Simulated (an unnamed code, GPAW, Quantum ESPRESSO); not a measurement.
# Monolayer T-SnO2: surface electronic structure, part 2 of 8

How far below the vacuum do the levels of monolayer T-SnO2 lie, and where along the normal do they sit? Spin–orbit coupling is left out of the bands unless a step names it.

unnamed code, Quantum ESPRESSO 7.5 and GPAW 26.7.0; DFT, LDA, plane-wave PAW, default files, scalar-relativistic (the session's first sound run).

So far, gap on the k-mesh (eV): step 2 (the crystal that the slab is cut from) 1.96.

**4. Bands by layer**

The main run: bands along the zone's path, the projected DOS and the planar potential.

input.yaml reads:

```yaml
crystal:
  lattice:
    - [3.2305756169, -3.0e-10, 0.0]
    - [-1.6152878082, 2.7977605532, 0.0]
    - [0.0, 0.0, 17.0316038511]
  atoms:
    - { symbol: O, position: [0.3333333333, 0.6666666667, 0.5563795061] }
    - { symbol: Sn, position: [0.0, 0.0, 0.5] }
    - { symbol: O, position: [0.6666666667, 0.3333333333, 0.4436204939] }
kpoints:
  mp_grid: { grid: [12, 12, 1] }
scf:
  occupations: { method: fermi_dirac, width: 0.02 }
  n_extra_bands: 8
hamiltonian:
  xc: lda
  pseudopotentials: { kind: paw }
output:
  forces: true
  write_potential: true
  volumetric_format: []
  efg: { contact_densities: true }
  dos:
    projected: true
    de: 0.05
    e_range: [-30, 12]
    method: { smearing: { sigma: 0.12, scheme: gaussian } }
  eigenstates:
    kpoints:
      - [0.33333333, 0.33333333, 0.0]
      - [0.31666667, 0.31666667, 0.0]
      - [0.3, 0.3, 0.0]
      - [0.28333333, 0.28333333, 0.0]
      - [0.26666667, 0.26666667, 0.0]
      - [0.25, 0.25, 0.0]
      # [... 40 more points ...]
      - [0.36666667, 0.26666667, 0.0]
      - [0.35, 0.3, 0.0]
    e_range: [-8.0, 6.0]
    unfold:
      supercell_matrix: [[1, 0, 0], [0, 1, 0], [0, 0, 1]]
      layers:
        axis: 3
        edges: [0.208763, 0.414264, 0.464771, 0.535229, 0.585736, 0.791237]
```

On the command line:

```bash
$ dft run input.yaml --threads 8 --pin off --max-ram 14336MiB --backend cpu --events-out ev --progress --plain --runs-dir out
```

Numbers of over 12 decimals in the logs are rounded to 6 here.

Log:

```text
[...]
Crystal: 3 atoms, lattice volume = 153.938 Å³
Basis set: ecut = 420 eV, 3069 PW (Γ)
Bands: 21, of which v1, the nominal top of the filled ones, is band 13 counted from 1 (12 counted from 0)
Symmetry: 12 space group operations
[...]
k-points: 19 of 144
[...]
SCF iter   1: F=—  HF=-6989.456793 eV  |F-HF|=—  |Δ(HF+E_count)|=         —  Δρ=9.10e-3  dr2=1.12e-1  ethr=1.77e-3  ⟨swp⟩=8.8  Hψ=2591  notcnv=0  defer=2
[...]
SCF iter   7: F=-6989.423907 eV  HF=-6989.423907 eV  |F-HF|=4.40e-8  |Δ(HF+E_count)|=   2.86e-7  Δρ=6.11e-6  dr2=4.40e-8  ethr=3.85e-10  ⟨swp⟩=18.9  Hψ=3612  notcnv=0
SCF 1 converged in 7 iterations: F = -6989.423907 eV  dr2 = 4.40e-8
[...]
SCF converged after 7 iterations
Free energy (F): -6989.423907 eV
[...]
Internal energy: -6989.423907 eV  (E = F + TS)
E sigma→0 (E₀):  -6989.423907 eV
Fermi energy:    -3.190557 eV
[...]
--- Forces (eV/Å), atoms counted from 1 ---
  atom   1  O      0.00000000     0.00000000     0.01659360
  atom   2  Sn     0.00000000     0.00000000     0.00000000
  atom   3  O     -0.00000000    -0.00000000    -0.01659360
  max |Σ_I F_I| component: 1.85e-17 eV/Å
[...]
atom   1  O  V_zz =    -7.677103   η = 0.0000   by run symmetry: allowed
            electrostatic potential = -611.917180 V   contact ρ = 2126.658741 e/Å³
  atom   2  Sn V_zz =   +14.167954   η = 0.0000   by run symmetry: allowed
            electrostatic potential = -8159.074801 V   contact ρ = 1231330.121882 e/Å³
  atom   3  O  V_zz =    -7.677103   η = 0.0000   by run symmetry: allowed
            electrostatic potential = -611.917180 V   contact ρ = 2126.658741 e/Å³
--- Band table (eV; the first three rows and the last of 19) ---
  k-point 0: bands = [... 9 lower, -5.8178, -5.3504, -5.3504, -5.1876, -1.9554, 1.1938, 3.7098, 3.8722, ... 4 higher]
  k-point 1: bands = [... 9 lower, -6.0392, -5.5809, -5.2317, -4.9196, -1.5912, 1.4102, 3.8093, 4.0116, ... 4 higher]
  k-point 2: bands = [... 9 lower, -6.4603, -5.7333, -5.0823, -4.7459, -0.7708, 1.9166, 4.0475, 4.4292, ... 4 higher]
  k-point 18: bands = [... 9 lower, -8.1377, -7.1146, -4.5983, -4.5983, 1.8101, 4.9034, 6.1423, 6.1423, ... 4 higher]
```

Elapsed: 1.8 s, on 8 threads of INTEL XEON PLATINUM 8581C at 2.10GHz (Emerald Rapids), shared host; peak memory 0.61 GiB; 9 s of CPU time.

Numbers from this step:

| Item | Value |
| --- | --- |
| free energy | -6989.4239 eV |
| Fermi energy | -3.191 eV |
| gap on the k-mesh | 2.521 eV |
| share of occupied states in no projected shell | 0.0051 of the occupied states in the window |
| ionisation potential, upper face | 8.464 eV |
| upper vacuum level less the lowest empty level (Kohn–Sham affinity) | 5.944 eV |
| ionisation potential, lower face | 8.464 eV |

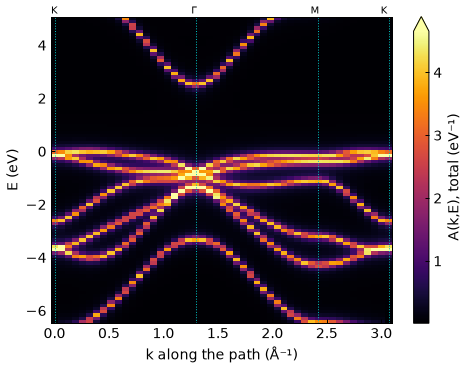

A(k,E), total over k along the path and E. Zero: valence-band maximum.

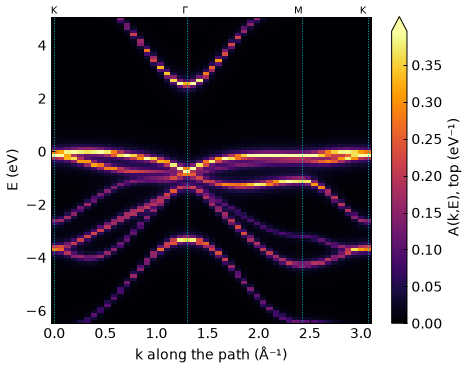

A(k,E), top over k along the path and E. Zero: valence-band maximum.

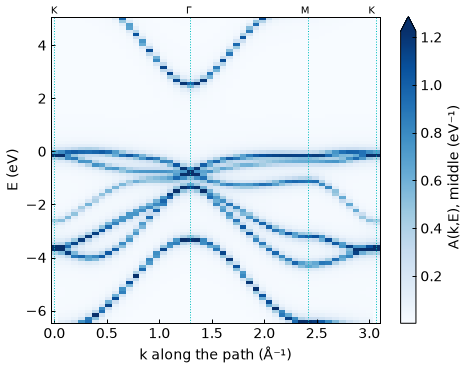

A(k,E), middle over k along the path and E. Zero: valence-band maximum.

Peaks of A(k,E) at the labelled points: for each region the eleven nearest the zero at most, each over 6 % of that point's highest, and the highest may be left out; weight and spread sum the levels within three half widths or 0.3 eV, so near peaks share levels. Peaks of the spectral function:

| point | weight on | E (eV) | A (1/eV) | weight near the peak | rms spread of levels (eV) |
| --- | --- | --- | --- | --- | --- |
| K | total | -3.65 | 7.924 | 2 | 0 |
| K | total | -2.63 | 4.025 | 1 | 0 |
| K | total | -0.11 | 7.893 | 2 | 0 |
| K | top | -3.65 | 0.385 | 0.097 | 0 |
| K | top | -2.63 | 0.172 | 0.043 | 0 |
| K | top | -0.11 | 0.717 | 0.182 | 0 |
| K | middle | -3.65 | 2.269 | 0.574 | 0 |
| K | middle | -2.63 | 0.513 | 0.125 | 0 |
| K | middle | -0.11 | 1.779 | 0.451 | 0 |
| Γ | total | -3.31 | 3.99 | 1 | 0 |
| Γ | total | -1.33 | 8.199 | 2 | 0 |
| Γ | total | -0.87 | 8.964 | 3 | 0.077 |
| Γ | total | -0.73 | 5.781 | 3 | 0.077 |
| Γ | total | 2.53 | 3.978 | 1 | 0 |
| Γ | top | -3.31 | 0.385 | 0.097 | 0 |
| Γ | top | -1.33 | 0.202 | 0.047 | 0 |
| Γ | top | -0.71 | 0.531 | 0.17 | 0.073 |
| Γ | top | 2.53 | 0.402 | 0.101 | 0 |
| Γ | middle | -3.31 | 1.273 | 0.32 | 0 |
| Γ | middle | -1.33 | 1.325 | 0.32 | 0 |
| Γ | middle | -0.87 | 1.723 | 0.659 | 0.081 |
| Γ | middle | -0.71 | 1.475 | 0.659 | 0.081 |
| Γ | middle | 2.53 | 1.209 | 0.304 | 0 |
| M | total | -4.27 | 3.995 | 1 | 0 |
| M | total | -3.19 | 4.013 | 1 | 0 |
| M | total | -1.11 | 4.04 | 1 | 0 |
| M | total | -0.39 | 4.389 | 2 | 0.121 |
| M | total | -0.17 | 4.349 | 2 | 0.121 |
| M | top | -4.27 | 0.203 | 0.051 | 0 |
| M | top | -3.19 | 0.085 | 0.021 | 0 |
| M | top | -1.11 | 0.39 | 0.097 | 0 |
| M | top | -0.39 | 0.166 | 0.136 | 0.1 |
| M | top | -0.15 | 0.432 | 0.136 | 0.1 |
| M | middle | -4.27 | 0.96 | 0.24 | 0 |
| M | middle | -3.19 | 1.059 | 0.264 | 0 |
| M | middle | -1.11 | 0.954 | 0.237 | 0 |
| M | middle | -0.39 | 0.622 | 0.411 | 0.112 |
| M | middle | -0.15 | 1.181 | 0.411 | 0.112 |

The DOS has structure finer than the step of the table below, so its rows give means over 2 eV, whole bins alone (the curve runs from -22.2 to 10.7 eV). Peaks (eV: height): total -19.4: 20.3, -14.8: 3.72, -1.3: 4.22, -0.1: 6.61; O 2p -4.0: 2.38, -3.5: 1.94, -1.3: 3.83, -0.1: 6.46; Sn 5p 6.8: 0.802, 7.4: 1.13, 9.0: 1.14, 10.1: 1.23; Sn 5s -6.4: 0.880, 5.0: 0.522, 5.5: 1.04, 5.8: 0.601; O 2s -20.2: 0.614, -17.0: 0.762, -16.7: 1.24, -14.8: 2.84.

DOS against E, zero at the valence-band maximum; means over each step; values in states/eV/cell:

```csv
E (eV),total,O 2p,Sn 5p,Sn 5s,O 2s,Sn 4d
-20,5.00,0.0430,0.0252,0.0106,0.177,4.74
-18,0.361,0.00630,0.0477,0.0585,0.207,0.0402
-16,0.946,0.0115,0.168,0.0213,0.673,0.0681
-14,0.697,0.00433,0.0383,0.0123,0.531,0.109
-12,0,0,0,0,0,0
-10,0,0,0,0,0,0
-8,3.1e-5,1.6e-5,0,1.5e-5,0,0
-6,0.752,0.401,0.00140,0.296,0.0465,0.00280
-4,1.52,1.09,0.254,0.0640,0.0873,0.00749
-2,1.69,1.47,0.157,0.00263,0.0329,0.0106
0,2.04,1.98,0.0124,0.00215,0.00178,0.0190
2,0.0430,0.0139,0.00106,0.0202,0.00638,8.1e-5
4,0.274,0.108,0.0131,0.114,0.0302,3.0e-4
6,0.947,0.330,0.193,0.336,0.0504,8.2e-4
8,1.20,0.0951,0.640,0.0210,0.0780,5.2e-4
```

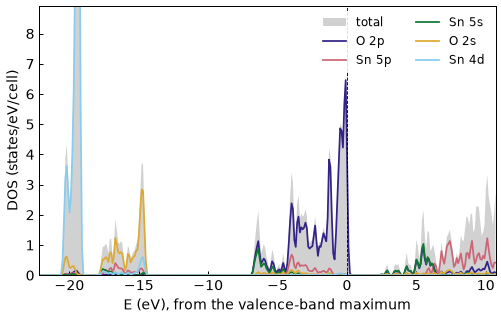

DOS against E. The peaks of deep states run off the scale.

Simulated valence spectra by photon energy, shown to 13 eV, since a deeper line would dwarf them at some energies; the 100 % can be that line's tail at the edge; this run's widths, added to any smearing of the DOS itself: Gaussian 0.15 eV, Lorentzian 0.05 eV plus 0.03 an eV of depth. Intensity against binding energy, zero at the valence-band maximum; values in % of the maximum within 13 eV:

```csv
binding energy (eV),21.2 eV,100 eV,150 eV,1486.7 eV,9251.7 eV
0,70.0,70.1,70.1,47.0,4.51
2,18.8,18.5,18.7,27.3,7.48
4,33.9,34.0,36.1,97.5,42.6
6,8.57,10.5,11.8,67.8,62.3
8,0.286,0.504,0.507,7.71,2.31
10,0.0897,0.402,0.389,9.87,1.57
12,-,0.711,0.769,18.0,2.65
```

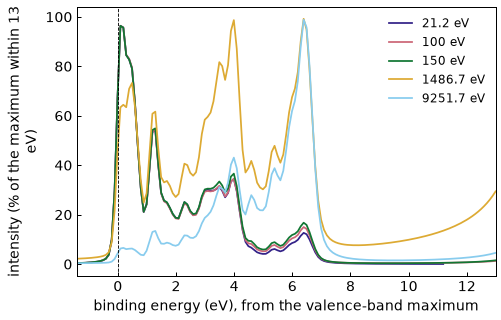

Intensity, plotted against binding energy.

Maxima picked by a test of local sharpness, so broad peaks and shoulders can be missing; peaks within 0.45 eV of a curve's cut are left out. Valence peaks, by row, the first 40 of 55 rows:

| photon energy (eV) | binding energy (eV) | height (% of the maximum within 13 eV) | main shell | its share (%) |
| --- | --- | --- | --- | --- |
| 21.2 | 6.415 | 12.76 | O 2p | 99.83 |
| 21.2 | 5.365 | 6.187 | O 2p | 99.14 |
| 21.2 | 3.965 | 34.99 | O 2p | 91.24 |
| 21.2 | 3.515 | 31.33 | O 2p | 92.81 |
| 21.2 | 2.315 | 25.41 | O 2p | 95.16 |
| 21.2 | 1.265 | 56.36 | O 2p | 97.96 |
| 21.2 | 0.4145 | 83.04 | O 2p | 99.76 |
| 21.2 | 0.1145 | 100 | O 2p | 99.82 |
| 100 | 19.46 | 84.05 | Sn 4d | 95.45 |
| 100 | 16.61 | 16.36 | O 2s | 84.52 |
| 100 | 14.81 | 30.05 | O 2s | 87.49 |
| 100 | 6.415 | 15.1 | O 2p | 84.07 |
| 100 | 5.365 | 7.838 | O 2p | 78 |
| 100 | 3.965 | 35 | O 2p | 90.89 |
| 100 | 3.515 | 31.78 | O 2p | 91.17 |
| 100 | 2.315 | 25 | O 2p | 96.36 |
| 100 | 1.265 | 56.5 | O 2p | 97.37 |
| 100 | 0.4145 | 83.32 | O 2p | 99.07 |
| 100 | 0.1145 | 100 | O 2p | 99.47 |
| 150 | 16.61 | 23.86 | O 2s | 96.66 |
| 150 | 14.81 | 44.46 | O 2s | 98.63 |
| 150 | 6.415 | 16.86 | O 2p | 75.48 |
| 150 | 5.365 | 8.996 | O 2p | 68.11 |
| 150 | 3.965 | 37.13 | O 2p | 85.87 |
| 150 | 3.515 | 33.54 | O 2p | 86.6 |
| 150 | 2.315 | 25.47 | O 2p | 94.82 |
| 150 | 1.265 | 57.25 | O 2p | 96.32 |
| 150 | 0.4145 | 82.98 | O 2p | 99.71 |
| 150 | 0.1145 | 100 | O 2p | 99.7 |
| 1487 | 19.46 | 4419 | Sn 4d | 99.23 |
| 1487 | 17.51 | 301.2 | Sn 4d | 64.77 |
| 1487 | 16.71 | 284.9 | O 2s | 50.64 |
| 1487 | 14.81 | 483.1 | O 2s | 58.29 |
| 1487 | 6.415 | 100 | Sn 5s | 73.93 |
| 1487 | 5.365 | 48.23 | Sn 5s | 56.06 |
| 1487 | 4.565 | 41.78 | Sn 5s | 40.75 |
| 1487 | 3.965 | 99.67 | Sn 5p | 36.2 |
| 1487 | 3.515 | 82.79 | Sn 5p | 32.03 |
| 1487 | 2.315 | 41.32 | Sn 5p | 35.03 |
| 1487 | 1.665 | 33.71 | Sn 5p | 29.57 |

From the valence-band maximum. The planar mean, electrostatic potential by z:

```csv
z (Å),"planar mean, electrostatic potential (eV)"
0,8.46
2,8.46
4,8.46
6,8.36
8,-6.37
10,3.62
12,8.46
14,8.46
16,8.46
```

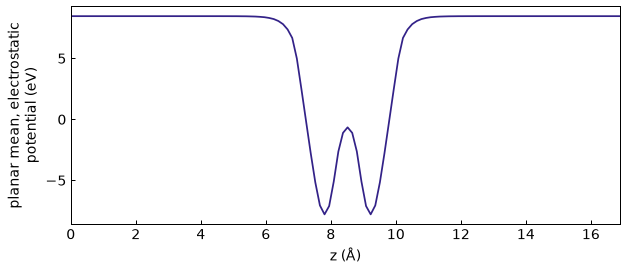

Planar mean, electrostatic potential, plotted against z.

The intensity has structure finer than the step of the table below, so its rows give means over 2.5 eV, whole bins alone (the curve runs from -22.2 to 1.41 eV). Peaks (eV: height): O K -0.29: 99.5; O K, E along x -3.39: 50.5, -0.59: 74.4; O K, E along y -3.39: 50.5, -0.59: 74.4; O K, E along z -0.19: 176.

Shapes are the site's partial DOS without matrix elements, which overweights lines from ligand s bands. Table of intensity by emission energy less the core level's binding energy, zero at the valence-band maximum; means over each step; values in % of the unpolarised maximum:

```csv
emission energy less the core level's binding energy (eV),O K,"O K, E along x","O K, E along y","O K, E along z"
-20.0,0.849,0.815,0.815,0.917
-17.5,0.430,0.297,0.297,0.697
-15.0,0.298,0.287,0.287,0.319
-12.5,0.143,0.159,0.159,0.111
-10.0,0.270,0.321,0.321,0.169
-7.5,4.47,6.26,6.26,0.872
-5.0,17.6,21.4,21.4,9.98
-2.5,41.5,47.1,47.1,30.4
0.0,53.1,37.3,37.3,84.8
```

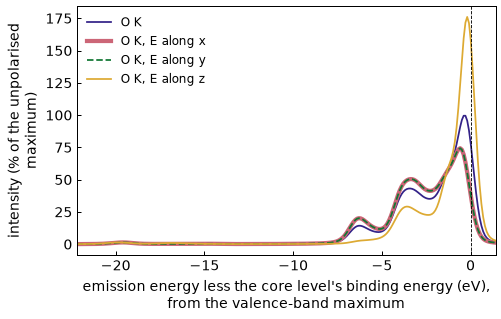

Intensity against emission energy less the core level's binding energy.

Shapes are the site's partial DOS without matrix elements, which overweights lines from ligand s bands. Emission peaks, by row:

```
          line  energy (eV)  height (%)
           O K       -6.265       14.36
           O K       -3.415       43.19
           O K      -0.3145         100
O K, E along x       -6.265       20.19
O K, E along x       -3.365       50.49
O K, E along x      -0.5645       74.39
O K, E along y       -6.265       20.19
O K, E along y       -3.365       50.49
O K, E along y      -0.5645       74.39
O K, E along z       -3.565       29.17
O K, E along z      -0.2145       176.1
```

Recipe: projected DOS times atomic cross section and asymmetry factor (linear light, 10° from the polarisation), occupied states only, Fermi edge at 77 K, a Lorentzian width of 0.05 eV growing by 0.03 eV per eV of binding energy, and a resolution of 0.15 eV. Each atom is damped by exp[−depth/(λ cos θ)], θ = 75° from the normal, λ from the universal curve. Curves are cut 10 eV under the photon energy, above any shell that the free atom's threshold puts out of reach, or at the lower edge of the window: 11.2 eV at 21.2 eV, 22.2 eV at 100 eV, 22.2 eV at 150 eV, 22.2 eV at 1486.7 eV and 22.2 eV at 9251.7 eV. Matrix elements of the solid and inelastic losses aren't modelled, nor non-dipole terms, which matter above 3 keV.

How the area divides among the shells (%):

```
shell  21.2 eV  100 eV  150 eV  1486.7 eV  9251.7 eV
 O 2s      0.0    18.9    37.6       10.2       17.1
 O 2p     97.1    49.3    58.9        1.0        0.2
Sn 5s      0.0     0.5     1.2        1.7       16.9
Sn 5p      2.9     0.1     0.3        1.4        6.1
Sn 4d      0.0    31.2     2.0       85.7       59.7
```

Regions along c: top from 10.0 to 13.5 Å, middle from 7.9 to 9.1 Å.

States with weight above 0.08 nearest the zero at K of the zone, within the window kept, -6.7 to 5.0 eV (levels that the program groups as degenerate share a row):

```csv
E (eV),"weight, total","weight, top","weight, middle"
-3.66,2.00,0.10,0.57
-2.64,1.00,0.04,0.12
-0.12,2.00,0.18,0.45
```

States with weight above 0.08 nearest the zero at Γ of the zone, within the window kept, -6.7 to 5.0 eV (levels that the program groups as degenerate share a row):

```
E (eV)  weight, total  weight, top  weight, middle
 -3.32           1.00         0.10            0.32
 -1.34           2.00         0.05            0.32
 -0.87           2.00         0.05            0.37
 -0.71           1.00         0.12            0.29
  2.52           1.00         0.10            0.30
```

States with weight above 0.08 nearest the zero at M of the zone, within the window kept, -6.7 to 5.0 eV (levels that the program groups as degenerate share a row):

```
E (eV)  weight, total  weight, top  weight, middle
 -6.45           1.00         0.03            0.35
 -4.27           1.00         0.05            0.24
 -3.20           1.00         0.02            0.26
 -1.11           1.00         0.10            0.24
 -0.41           1.00         0.03            0.12
 -0.16           1.00         0.11            0.29
```

The largest force component on a free atom is 0.017 eV/Å, so the atoms are at rest for these settings too.

(Part 2 of 8 ends here.)

[Logs are printed without paths, hosts, clocks, repeated set-up lines and the standing remarks that a program may print on its own settings, such as how far it seeks lower states.]

[Hosts, paths, dates, database ids (printed as entryN), source tags and the programs' standing remarks are cut or masked in the printed files.]

[Maps of the electrostatic potential energy from the unnamed code leave out the sawtooth potential of an applied field or a dipole correction, so their vacuum need not be flat; work functions include it.]
